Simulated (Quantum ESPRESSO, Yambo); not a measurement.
# BeTe (F-43m): G0W0 with Yambo, start to end, part 3 of 3

Wanted: ground state, empty states, screening and self-energy for BeTe (F-43m).

Quantum ESPRESSO 7.5 and Yambo 5.3.0; PBE and many-body steps on it, plane waves. Known limits of the many-body steps: not at the basis limit; no spin-orbit coupling; coarse k mesh.

So far. Step 3 (Bands along the symmetry lines): The gap is 1.863 eV, as in the run before at this level. Step 4 (Empty states on the mesh, 4×4×4 mesh, 218 bands): On this mesh the gap is 1.863 eV.

The database entry behind the starting cell differs from later determinations by our own check (an axis about 1.5 % short against later determinations), so it need not match the best structure at ambient conditions.

## (6) Screening and self-energy, 4×4×4 mesh, 218 bands, screening to 231.3 eV

Now the one-shot GW correction: screening in the RPA, then the self-energy of the levels asked for.

This step: G0W0 on PBE, plane waves, norm-conserving pseudopotentials.

gw1.in reads:

```
HF_and_locXC
gw0
dyson
ppa
em1d
rim_cut
RandQpts= 1000000
RandGvec= 1 RL
EXXRLvcs= 88 Ry
VXCRLvcs= 352 Ry
Chimod= "HARTREE"
% BndsRnXp
 1 | 218 |
%
NGsBlkXp= 17 Ry
% LongDrXp
 1 | 1 | 1 |
%
% GbndRnge
 1 | 218 |
%
DysSolver= "n"
ExtendOut
PPAPntXp= 27.21138 eV
% QPkrange
 1 | 1 | 13 | 16 |
 7 | 7 | 13 | 16 |
%
```

On the command line:

```
OMP_NUM_THREADS=1 mpirun -n 8 yambo -F gw1.in -J gw1 -C gw1 > gw1.log
```

What it wrote:

```text
 Yambo, version 5.3.0

 [02] CORE Variables Setup
 =========================

  [... cell, symmetries and grids as in the set-up ...]

  [02.05] Energies & Occupations
  ==============================

  [X] === General ===
  [X] Electronic Temperature                        :  0.000000  0.000000 [eV K]
  [X] Bosonic    Temperature                        :  0.000000  0.000000 [eV K]
  [X] Finite Temperature mode                       : no
  [X] El. density                                   :  0.65870E+24 [cm-3]
  [X] Fermi Level                                   :  9.426233 [eV]

  [X] === Gaps and Widths ===
  [X] Conduction Band Min                           :  1.863269 [eV]
  [X] Valence Band Max                              :  0.000000 [eV]
  [X] Filled Bands                                  :  14
  [X] Empty Bands                                   :   15  218
  [X] Direct Gap                                    :  3.590530 [eV]
  [X] Direct Gap localized at k                     :  1
  [X] Indirect Gap                                  :  1.863269 [eV]
  [X] Indirect Gap between kpts                     :   1   7
  [X] Last valence band width                       :  3.442439 [eV]
  [X] 1st conduction band width                     :  3.467501 [eV]

 [03] Transferred momenta grid and indexing
 ==========================================

 IBZ Q-points                                      :   8
 BZ  Q-points                                      :   64

 K/Q-points units:
 rlu = crystal or reduced units; cc = cartesian coordinates; iku = interal k-units

 Q [1]          [rlu]:  0.000000  0.000000  0.000000
 Q [2]          [rlu]: -0.61447E-17 -0.61447E-17  0.25000
 Q [3]          [rlu]:  0.12289E-16  0.12289E-16 -0.50000
 Q [4]          [rlu]:  0.22146E-16  0.25000      0.25000
 Q [5]          [rlu]: -0.24636E-16  0.25000      0.50000
 Q [6]          [rlu]:  0.12289E-16  0.25000     -0.25000
 Q [7]          [rlu]: -0.44291E-16 -0.50000     -0.50000
 Q [8]          [rlu]:  0.250000 -0.500000 -0.250000

 [04] Coloumb potential Random Integration (RIM)
 ===============================================

  [04.01] RIM initialization
  ==========================

  * Diagonal components only detected *

  8 x (sBL volume)        :  0.108090 [a.u.]
  sBZ random points       :  1000000
  Points outside the sBZ  :   7987327
  RL volume               :  0.864716 [a.u.]
  Integrated volume       :  0.866088 [a.u.]

  [04.02] RIM integrals
  =====================

  Gamma point sphere radius             :  0.086406 [a.u.]
  Points outside the sphere             :   799513
  [Int_sBZ(q=0) 1/q^2]*(Vol_sBZ)^(-1/3) =:  7.764325
                                 should be <:  7.795600

  Summary of Coulomb integrals for non-metallic bands |Q|[au] RIM/Bare

  Q [1] 0.100000E-4 0.995988 * Q [2] 0.259879 1.065884
  Q [4] 0.300083 1.064810 * Q [6] 0.424381 1.027704
  Q [5] 0.497631 1.020409 * Q [3] 0.519759 1.018308
  Q [7] 0.600166 1.014905 * Q [8] 0.671006 1.011860

 [05] Dipoles
 ============

  [05.01] Setup: observables and procedures
  =========================================

 [06] Dynamic Dielectric Matrix (PPA)
 ====================================

 [SLK-Inversion]  Pools        :  2
 [SLK-Inversion]  BLACS grid   :  2  2

 [WR./gw1//ndb.pp]---------------------------------------------------------------
  Brillouin Zone Q/K grids (IBZ/BZ)                :    8   64    8   64
  RL vectors                                       :   4909 [WF]
  Coulomb cutoff potential                         : none
  Electronic Temperature                           :  0.000000 [K]
  Bosonic    Temperature                           :  0.000000 [K]
  PPA    diel. fun.  energies                      : Perdew, Burke & Ernzerhof(X)+Perdew, Burke & Ernzerhof(C)
  wavefunctions                                    : Perdew, Burke & Ernzerhof(X)+Perdew, Burke & Ernzerhof(C)
  Global Gauge                                     : length
  X matrix size                                    :   339
  X band range                                     :    1  218
  X e/h energy range                               : -1.000000 -1.000000 [eV]
  X Time ordering                                  : R
  X Hxc Kernel                                     : HARTREE
  X Drude frequency                                :  0.000000  0.000000
  X poles                                          :  100.0000 [o/o]
  RL vectors in the sum                            :   4909
  [r,Vnl] included                                 : yes
  Field direction                                  :  0.577350E-5  0.577350E-5  0.577350E-5
  BZ energy Double Grid                            : no
  BZ energy DbGd points                            : 0
  BZ Q point size factor                           : -1.000000
  X Optical Averaged directions                    : none

 [07] Local Exchange-Correlation + Non-Local Fock
 ================================================

 [VXC] Plane waves :   31951
 [EXS] Plane waves :   4111

 QP @ state[ 1 ] K range:  1  1
 QP @ state[ 1 ] b range:  13  16
 QP @ state[ 2 ] K range:   7   7
 QP @ state[ 2 ] b range:  13  16

 [xc] Functional : Perdew, Burke & Ernzerhof(X)+Perdew, Burke & Ernzerhof(C)
 [xc] LIBXC used to calculate xc functional
  PP Number of Atomic Species                      :  2
  NLCC RL compoments                               :   31951
  PP Number of Atomic Species                      :  2
  NLCC RL compoments                               :   31951

 [xc] E_xc :  -22.89162 [Ha]
      E_xc :  -45.78324 [Ry]

  Local XC kind (lXC) : Perdew, Burke & Ernzerhof(X)+Perdew, Burke & Ernzerhof(C)
  Non-Local XC kind (nlXC) : Hartree-Fock

  Corrections @ K [1] :  [eV]
 <13|nlXC|13> = -15.26185  0.39516E-17 <13|lXC|13> = -13.56043 -0.58998E-16
 <14|nlXC|14> = -15.26178  0.79364E-17 <14|lXC|14> = -13.56043 -0.37763E-15
 <15|nlXC|15> = -6.180696 -0.48688E-17 <15|lXC|15> = -10.71164 -0.56645E-15
 <16|nlXC|16> = -6.180666 -0.26524E-17 <16|lXC|16> = -10.71163 -0.23596E-16

  Corrections @ K [7] :  [eV]
 <13|nlXC|13> = -14.82241 -0.34292E-17 <13|lXC|13> = -12.03900 -0.53105E-16
 <14|nlXC|14> = -14.82232  0.38674E-17 <14|lXC|14> = -12.03900 -0.94410E-16
 <15|nlXC|15> = -5.350428 -0.34220E-17 <15|lXC|15> = -9.219037 -0.11799E-16
 <16|nlXC|16> = -5.993243 -0.94917E-18 <16|lXC|16> = -10.01849 -0.88406E-17

 [08] Dyson equation: Newton solver
 ==================================

  [08.01] G0W0 (W PPA)
  ====================

  [  GW  ] Bands range     :    1  218
  [GW/PPA] G damping       :  0.100000 [eV]

  QP @ state[ 1 ] K range:  1  1
  QP @ state[ 1 ] b range:  13  16
  QP @ state[ 2 ] K range:   7   7
  QP @ state[ 2 ] b range:  13  16

   Sc/G bands                                       :    1  218
   Sc/G damping                                     :  0.100000 ev
   Sc bands terminator                              : no
   Sx RL components                                 :   4111

   QP @ state[ 1 ] K range                          :  1  1
   QP @ state[ 1 ] b range                          :  13  16
   QP @ state[ 2 ] K range                          :   7   7
   QP @ state[ 2 ] b range                          :  13  16
   GF energies kind                                 : Perdew, Burke & Ernzerhof(X)+Perdew, Burke & Ernzerhof(C)
   GF WF`s kind                                     : Perdew, Burke & Ernzerhof(X)+Perdew, Burke & Ernzerhof(C)
   Xs energies kind                                 : Perdew, Burke & Ernzerhof(X)+Perdew, Burke & Ernzerhof(C)
   Xs WF`s kind                                     : Perdew, Burke & Ernzerhof(X)+Perdew, Burke & Ernzerhof(C)

 [11] Game Over & Game summary
```

Numbers from this step:

```yaml
g0w0_gap_on_the_points_computed: 2.716 eV
starting_gap_on_the_mesh: 1.863 eV
k_of_the_valence_top: 0, 0, 0
k_of_the_conduction_bottom: 0, -0.5, -0.5
least_direct_g0w0_gap_on_the_computed_points: 4.680 eV
z_at_the_valence_top: 0.8077
z_at_the_conduction_bottom: 0.8197
```

The gap on the mesh goes from 1.86 eV to 2.72 eV, a correction of +0.85 eV.

Limits: finite bands, cutoff and mesh; no spin-orbit coupling; coarse k mesh. v1 is the top filled band, c1 the lowest empty one. The levels before and after the correction (eV, zero at the valence-band top of each column):

|  | conduction bottom | valence top |
| --- | --- | --- |
| Kohn-Sham | 1.86 | 0.00 |
| G0W0 | 2.72 | 0.00 |

|  | level | energy (eV) |
| --- | --- | --- |
| Kohn-Sham | Γ v2-v1 | 0.000 |
| Kohn-Sham | Γ c1-c2 | 3.591 |
| Kohn-Sham | (0 -0.5 -0.5) v2-v1 | -2.828 |
| Kohn-Sham | (0 -0.5 -0.5) c1 | 1.863 |
| Kohn-Sham | (0 -0.5 -0.5) c2 | 2.620 |
| G0W0 | Γ v2-v1 | 0.000 |
| G0W0 | Γ c1-c2 | 4.680 |
| G0W0 | (0 -0.5 -0.5) v2-v1 | -2.986 |
| G0W0 | (0 -0.5 -0.5) c1 | 2.716 |
| G0W0 | (0 -0.5 -0.5) c2 | 3.557 |

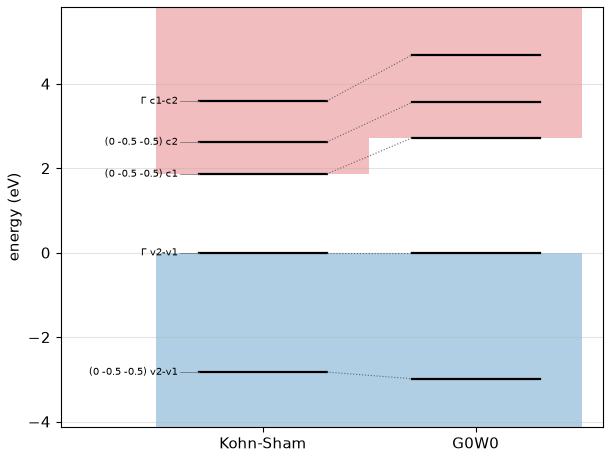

Levels before and after the correction. Shaded: valence and conduction bands.

## (7) Where the time went

Times are wall times on the hardware named with each run, good to a factor of about two.

| step | time | memory (GiB) |
| --- | --- | --- |
| ground state | 3.4 s | 0.51 |
| bands along the symmetry lines | 3 s | 0.45 |
| empty states on the mesh | 12 s | 0.71 |

## (8) Summary of results

```yaml
pbe_gap: 1.86 eV, indirect
g0w0_gap_on_the_mesh: 2.72 eV
gw_settings: 4×4×4 mesh, 218 bands, screening to 231.3 eV, Godby-Needs plasmon pole
known_limits: not at the basis limit; no spin-orbit coupling; coarse k mesh
```

In words: G0W0 moves the gap on the mesh from 1.86 eV to 2.72 eV (+0.85 eV), with Z of 0.81 and 0.82 at the edges. Only 2 of the mesh's irreducible points were corrected, so a valley elsewhere could overtake. The dearest step here is «screening and self-energy». Bands and cutoff are finite, so the gap is not at the basis limit. The miss can reach some tenths of an eV and take either sign; the mesh is an error of its own. In the G0W0 run levels were corrected at 2 k points alone, so a gap called «on the mesh» is the least over those, and an edge elsewhere would be missed. The 4×4×4 mesh is coarse for this cell, which bears on the long-range parts of exchange and screening. The many-body steps are scalar-relativistic: spin-orbit coupling is not in them.

[Paths, hosts, dates, memory and timing lines, banners, echoed tables and standing remarks are left out of the program output.]

[Logs are printed without paths, hosts, clocks, repeated set-up lines and the standing remarks that a program may print on its own settings, such as how far it seeks lower states.]

[Runs of the session that timed out or met a known fault of the program may be left out.]

[Hosts, paths, dates, database ids (printed as entryN), source tags and the programs' standing remarks are cut or masked in the printed files.]
